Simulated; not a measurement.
# Electron bands of HgTe

Coloradoite (HgTe) in the cubic space group F4̄3m; a = 6.571 Å. The plot shows bands calculated with the r²SCAN functional and spin–orbit coupling (a plane-wave cutoff of 500 eV and 12 × 12 × 12 k-points). Zero is the Fermi level.

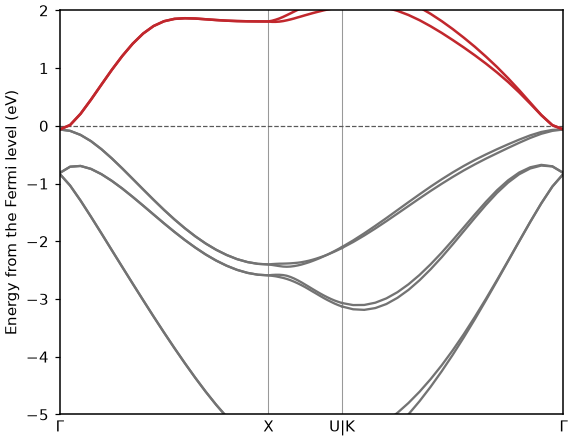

There is no gap: two bands pass through the Fermi level on the path. The lowest of them runs from −0.06 eV at Γ to 2.09 eV between K and Γ (about 10 % of the way from K). Another, higher up, runs from −0.06 eV at Γ to 2.29 eV between K and Γ (about 10 % of the way from K).

Measured cost: 44 s on 4 threads of Arm Neoverse V2, shared host (SCF and bands, r2SCAN, spin-orbit, HgTe, 2 atoms, k-mesh 12×12×12, cutoff 500 eV).
